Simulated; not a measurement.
**Single-point calculation of Al9H**

The run: single-point calculation of Al9H (slab, 10 atoms in the cell). Method and program: DFT, PBE, plane waves, PAW, PAW set soft_1, no spin polarisation.

The structure derives from a Materials Project entry.

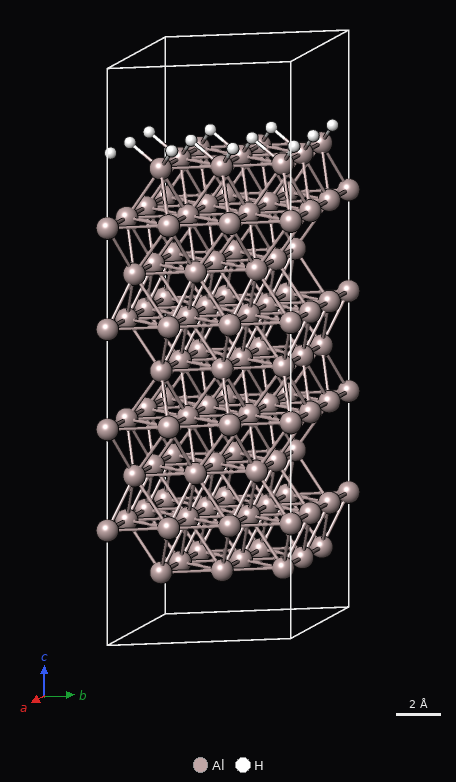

**Figure 1.** The structure (ball-and-stick view of the 3 × 3 repeat of the cell, with the vacuum cut short, seen slightly off an axis).

### Key numbers

```tsv
quantity	value
outcome	converged
electrons treated	28
free energy	−4852.1654 eV
Fermi energy	3.518 eV
gap on the k-point mesh	none (metallic)
largest force (length of the vector)	0.092 eV/Å
hardware	1 thread of AMD EPYC (Zen 3), 32 GiB of memory available, shared host
wall time	44 s
peak memory	0.45 GiB
```

Settings chosen away from the usual ones: scf.eigensolver.kind set to davidson; basis.ecutwfc removed.

### The input
```yaml
crystal:
  lattice:
    - [2.8535431556, 0.0, 0.0]
    - [-1.4267715778, 2.4712408635, 0.0]
    - [0.0, 0.0, 34.2605580981]
  atoms:
    - { symbol: Al, position: [0.3333333333, 0.6666666667, 0.1167523304] }
    - { symbol: Al, position: [0.0, 0.0, 0.1852090274] }
    - { symbol: Al, position: [0.6666666667, 0.3333333333, 0.2536657244] }
    - { symbol: Al, position: [0.0, 0.0, 0.3221224214] }
    - { symbol: Al, position: [0.3333333333, 0.6666666667, 0.389985843] }
    - { symbol: Al, position: [0.0, 0.0, 0.4578168584] }
    - { symbol: Al, position: [0.6666666667, 0.3333333333, 0.5268325047] }
    - { symbol: Al, position: [0.0, 0.0, 0.595090173] }
    - { symbol: Al, position: [0.2439047835, 0.6311504224, 0.6631085155] }
    - { symbol: H, position: [0.8333333333, 1.0, 0.6943110725] }
kpoints:
  mp_grid: { grid: [9, 9, 1] }
hamiltonian:
  xc: pbe
  pseudopotentials: { kind: paw, paw: { folder: soft_1 } }
scf:
  occupations: { method: gaussian, width: 0.1 }
  eigensolver: { kind: davidson }
output:
  forces: true
  eigenvalues: true
efield:
  axis: 3
  dipole_correction: true
  ramp_width: 0.04
```

Command:
```bash
dft run input.yaml --threads 1 --pin off --max-ram 3072MiB --backend cpu --events-out ev --progress --plain --runs-dir out
```

### The program's output
```
Engine: dft, x86_64-unknown-linux-gnu
Pseudopotentials: kind: paw
Pseudopotential: Al, paw, valence charge 3, recommended cutoff 420 eV (normal), [file]
Pseudopotential: H, paw, valence charge 1, recommended cutoff 420 eV (normal), [file]
Functional definition: PBE
  parameter kappa = 0.804
  parameter beta = 0.06672455060314922
  exchange = pbe_x(kappa = kappa, mu = beta*pi^2/3)
  correlation = pbe_c(beta = beta)
Crystal: 10 atoms, lattice volume = 241.598 Å³
Basis set: ecut = 420 eV, 4735 PW (Γ), exchange–correlation on 40×40×480 points (8 copies of the dense FFT grid, shifted against one another)
Bands: 24, of which v1, the nominal top of the filled ones, is band 14 counted from 1 (13 counted from 0)
Symmetry: 1 space group operations
Space group: P1 (ITA 1), of the structure as read, at distance tolerance 6.2e-5 Å
k-points: 41 of 81 (time reversal used)
Non-local potential: Al, projectors of the file, l = 0: 2, l = 1: 2, l = 2: 1
Non-local potential: H, projectors of the file, l = 0: 2, l = 1: 1
PAW form: soft (Blöchl's): semilocal exchange-correlation on the pseudo side does not see the compensation charge
PAW one-centre angular grid: Al, 110 points (default); XC on 64 Gauss nodes
PAW one-centre angular grid: H, 110 points (default); XC on 64 Gauss nodes
Initial density: superposition of atomic densities (neutral atoms: chi_scale 0, normalization atom)
Initial wavefunctions: pseudopotential atomic-orbital guess
Functional: x = pbe(κ = 0.804, μ = 0.2195149727645171), c = pbe(β = 0.06672455060314922)
iter 1 solved again at ethr=3.41e-2 eV; its pass at ethr=1.00e-1 eV (dr2=9.55e0 eV) is discarded
SCF iter   1: F=—  HF=-4853.045312 eV  |F-HF|=—  |Δ(HF+E_count)|=         —  Δρ=2.42e-2  dr2=9.57e0  ethr=3.41e-2  p=0.000 e·Å  D=5.59e-7 V/Å  ΔV_dip=-0.00 eV  dr2_dipole=2.19e0  V_vac-E_F(+/−)=6.82/6.82 eV  ⟨swp⟩=2.2  Hψ=5963  notcnv=0
efield: sawtooth ramp at fractional position 0.8855 (placed from the atoms, in the widest stretch of the axis that holds none; the zero of the levels goes with the place), width 0.0400; the density the first Hamiltonian is built on has a dipole p = 0.000 e·Å; the dipole correction subtracts the counter field D = 5.59e-7 V/Å, which shifts the + side's vacuum level by -0.00 eV against the − side's; the planar-averaged density in the ramp window peaks in size at 2.6e-6 e/Å³
preconditioner: auto → LDOS  [metal: Δε(μ)=0.014 eV  Ē_g=7.430 eV  σ=0.100 eV  W_gap=0.08  n_scr=20 (ndim 8)  ℏωp=12.6 eV  f_vac=0.299  D(μ)=3.69/eV (n_scr^D=18)  β→1.0]
SCF iter   2: F=—  HF=-4852.577905 eV  |F-HF|=—  |Δ(HF+E_count)|=   4.67e-1  Δρ=1.12e-2  dr2=1.02e1  ethr=3.41e-2  p=-0.070 e·Å  D=-5.23e-2 V/Å  ΔV_dip=1.79 eV  dr2_dipole=3.23e0  V_vac-E_F(+/−)=3.39/1.60 eV  ⟨swp⟩=5.1  Hψ=2714  notcnv=0  defer=38
iter 3 solved again at ethr=3.81e-4 eV; its pass at ethr=3.41e-2 eV (dr2=1.07e-1 eV) is discarded
SCF iter   3: F=—  HF=-4852.171900 eV  |F-HF|=—  |Δ(HF+E_count)|=   4.06e-1  Δρ=3.50e-3  dr2=1.20e-1  ethr=3.81e-4  p=-0.022 e·Å  D=-1.66e-2 V/Å  ΔV_dip=0.57 eV  dr2_dipole=7.35e-2  V_vac-E_F(+/−)=4.53/3.97 eV  ⟨swp⟩=5.9  Hψ=5011  notcnv=0  defer=63
SCF iter   4: F=—  HF=-4852.165274 eV  |F-HF|=—  |Δ(HF+E_count)|=   6.63e-3  Δρ=1.10e-3  dr2=9.53e-3  ethr=3.81e-4  p=-0.012 e·Å  D=-8.65e-3 V/Å  ΔV_dip=0.30 eV  dr2_dipole=3.23e-5  V_vac-E_F(+/−)=4.09/3.79 eV  ⟨swp⟩=3.7  Hψ=1952  notcnv=0  defer=28
SCF iter   5: F=—  HF=-4852.165251 eV  |F-HF|=—  |Δ(HF+E_count)|=   2.28e-5  Δρ=2.49e-4  dr2=6.52e-4  ethr=3.40e-5  p=-0.007 e·Å  D=-5.09e-3 V/Å  ΔV_dip=0.17 eV  dr2_dipole=3.87e-4  V_vac-E_F(+/−)=4.03/3.85 eV  ⟨swp⟩=3.5  Hψ=1900  notcnv=0  defer=23
SCF iter   6: F=—  HF=-4852.165371 eV  |F-HF|=—  |Δ(HF+E_count)|=   1.20e-4  Δρ=5.68e-5  dr2=6.61e-5  ethr=2.33e-6  p=-0.003 e·Å  D=-2.49e-3 V/Å  ΔV_dip=0.09 eV  dr2_dipole=2.12e-5  V_vac-E_F(+/−)=4.01/3.92 eV  ⟨swp⟩=4.3  Hψ=2165  notcnv=0  defer=14
SCF iter   7: F=—  HF=-4852.165383 eV  |F-HF|=—  |Δ(HF+E_count)|=   1.17e-5  Δρ=1.54e-5  dr2=8.61e-6  ethr=2.36e-7  p=-0.003 e·Å  D=-2.25e-3 V/Å  ΔV_dip=0.08 eV  dr2_dipole=3.24e-7  V_vac-E_F(+/−)=4.00/3.93 eV  ⟨swp⟩=3.1  Hψ=1755  notcnv=0  defer=8
SCF iter   8: F=—  HF=-4852.165384 eV  |F-HF|=—  |Δ(HF+E_count)|=   9.36e-7  Δρ=3.27e-6  dr2=2.07e-7  ethr=3.08e-8  p=-0.003 e·Å  D=-2.20e-3 V/Å  ΔV_dip=0.08 eV  dr2_dipole=1.73e-7  V_vac-E_F(+/−)=4.00/3.93 eV  ⟨swp⟩=3.2  Hψ=1755  notcnv=0  defer=5
SCF iter   9: F=-4852.165384 eV  HF=-4852.165384 eV  |F-HF|=1.23e-8  |Δ(HF+E_count)|=   2.30e-7  Δρ=1.26e-6  dr2=1.47e-8  ethr=7.40e-10  p=-0.003 e·Å  D=-2.21e-3 V/Å  ΔV_dip=0.08 eV  dr2_dipole=5.62e-9  V_vac-E_F(+/−)=4.00/3.93 eV  ⟨swp⟩=4.9  Hψ=2790  notcnv=0  defer=4
SCF 1 converged in 9 iterations: F = -4852.165384 eV  dr2 = 1.47e-8
  Residual-converged pass: ⟨swp⟩=3.8  Hψ=2284  notcnv=0  max |occ|·‖R‖ = 6.3e-6 eV (tolerance 6.7e-6 eV)  dr2=1.49e-8  dr2_onsite=9.88e-11  max |Δocc| = 1.2e-8
  greatest PAW one-centre occupation: 0.463 electrons in one spin orbital (limit 2), on the Al atom at site 0 (counted from 0), in its partial waves of l = 0
```

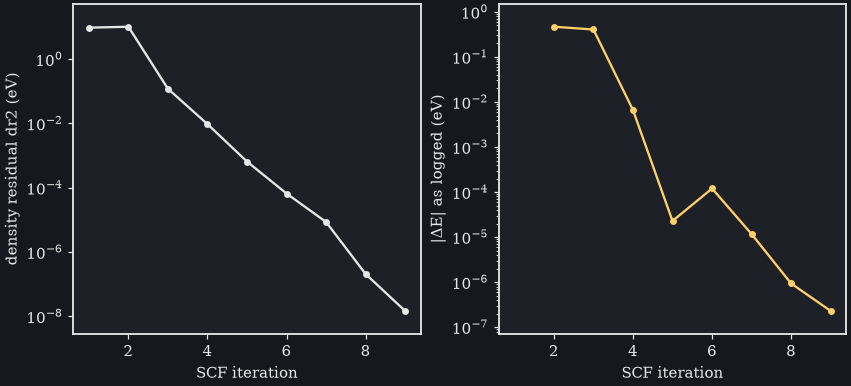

**Figure 2.** Convergence of the self-consistent field: density residual dr2 and size of the energy change against the SCF iteration. The residual falls almost steadily, with no more than small rises.

```
SCF converged after 9 iterations
Free energy (F): -4852.165384 eV
Harris-Foulkes:  -4852.165384 eV  (|F-HF|=1.23e-8)
Internal energy: -4852.142269 eV  (E = F + TS)
E sigma→0 (E₀):  -4852.153827 eV
Entropy (-TS):   -0.023115 eV (-2.312 meV/atom)
Fermi energy:    3.518216 eV
Dipole field:    D = -0.002117 V/Å  (p = -0.002826 e·Å, saw-weighted, corrected)
Work function:   Φ+ = 4.0005 eV   Φ− = 3.9279 eV
Levels:          The Fermi level and band energies are counted from a zero that moves with the ramp; work functions are not
--- Per-component energies (eV) ---
  E_band       = -27.905913
  E_kinetic    = 213.764421
  E_local      = -7626.025084  (includes V_loc(G=0)·N_el)
  E_nonlocal   = 90.630992
  E_hartree    = 3798.869798
  E_xc         = -346.561588
  E_vxc        = -271.965143  (∫ρ·V_xc dr)
  E_paw        = -4225.061214  (= ΣΔE_a)
  E_vpaw       = -32.047582  (= ΣTr[D̂ρ^β])
  E_aug_tail   = -0.000886  (compensation charges beyond the density's cutoff)
  E_efield     = 0.000003  (sawtooth field / dipole correction)
  E_vefield    = -0.009340  (∫n·V_field dr)
  E_ewald      = 3242.241288
  E_smearing   = -0.023115  (= −TS)
  E_closure    = 0.000000  (closes the sum)
  Σ components = -4852.165384   (vs F -4852.165384, Δ=0.00e0)
--- Forces (eV/Å), atoms counted from 1 ---
  atom   1  Al    -0.00304792    -0.00126552    -0.01116074
  atom   2  Al    -0.00002373     0.00205332     0.05493461
  atom   3  Al    -0.00079360     0.00076300    -0.02790509
  atom   4  Al    -0.01013606    -0.00030624    -0.05085295
  atom   5  Al    -0.00024573    -0.00026680     0.09195600
  atom   6  Al     0.04006757     0.00240137    -0.00590049
  atom   7  Al    -0.04560121     0.01292160    -0.02482821
  atom   8  Al     0.01567906    -0.03702485    -0.02606002
  atom   9  Al     0.00008882     0.00019349    -0.00063442
  atom  10  H      0.00400872     0.02052816     0.00042824
  max |Σ_I F_I| component: 2.31e-5 eV/Å
--- Band table (eV; the first three rows and the last of 41) ---
  k-point 0: bands = ["-7.6653", "-7.5105", "-7.1814", "-6.7116", "-6.0949", "-5.3279", "-4.4113", "-3.3876", "-2.2099", "-0.9697", "0.4670", "1.9485", "3.4996", "5.0218", "6.3314", "7.1725", "7.4743", "8.6367", "8.7723", "10.4438", "10.6570", "12.4638", "12.8099", "13.5523"]
  k-point 1: bands = ["-7.3690", "-7.2149", "-6.8858", "-6.4175", "-5.8020", "-5.0365", "-4.1221", "-3.1007", "-1.9257", "-0.6913", "0.7453", "2.2228", "3.7693", "5.2887", "6.6019", "7.4499", "7.7538", "8.8826", "9.0240", "10.3439", "10.5492", "10.6459", "10.8846", "11.1598"]
  k-point 2: bands = ["-6.4861", "-6.3330", "-6.0037", "-5.5402", "-4.9289", "-4.1680", "-3.2610", "-2.2468", "-1.0819", "0.1385", "1.5655", "3.0211", "4.5265", "5.9319", "6.3816", "6.6922", "6.9485", "7.3605", "7.5544", "7.8781", "8.2692", "8.6539", "8.7823", "9.2973"]
  k-point 40: bands = ["-3.9379", "-3.7346", "-3.4077", "-2.9679", "-2.3743", "-1.6388", "-0.7811", "0.1599", "1.0536", "1.4168", "1.7164", "1.9604", "2.2669", "2.8153", "3.0784", "3.5813", "4.1239", "4.5197", "5.3272", "5.6075", "6.1780", "6.5072", "6.9359", "7.0478"]
```

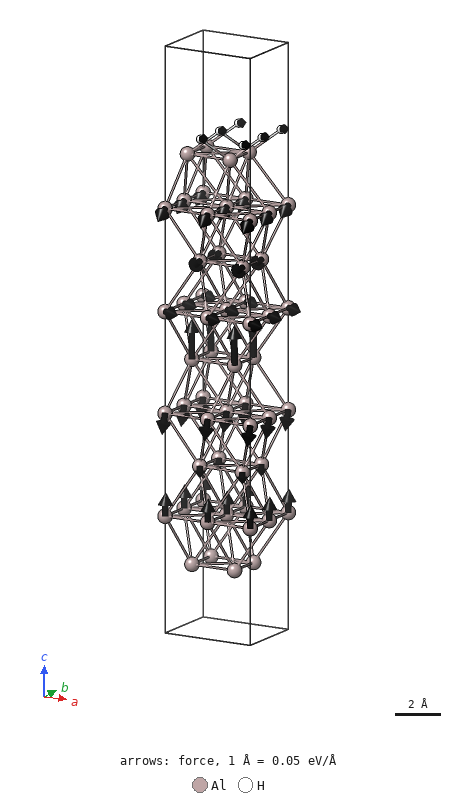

**Figure 3.** Forces on the atoms as black arrows (ball-and-stick view of the 2 × 2 repeat of the cell, with the vacuum cut short, seen slightly off an axis). The largest act on Al5 (0.09 eV/Å); Al2, Al4, Al7 (0.05 eV/Å); Al8 (0.05 eV/Å); Al6 (0.04 eV/Å), among others. Atoms are counted from 1 in the order of the input and aren't labelled in the picture. The geometry is not a stationary point of this energy.

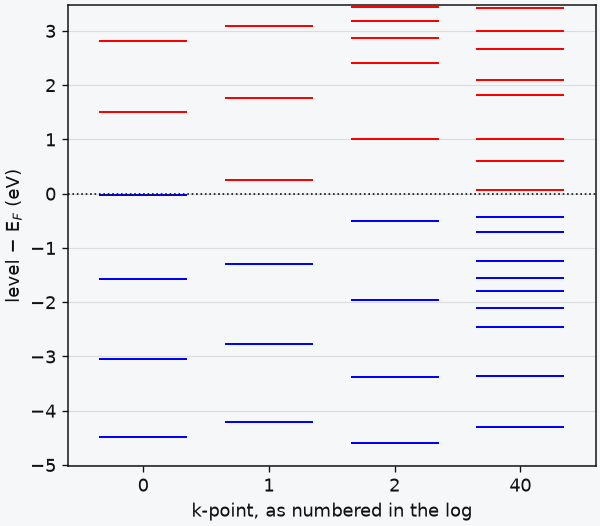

**Figure 4.** Kohn–Sham levels near the Fermi level (dotted) at the few k-points that the log prints; levels within 0.02 eV of each other stand side by side. The system is metallic on the full mesh.
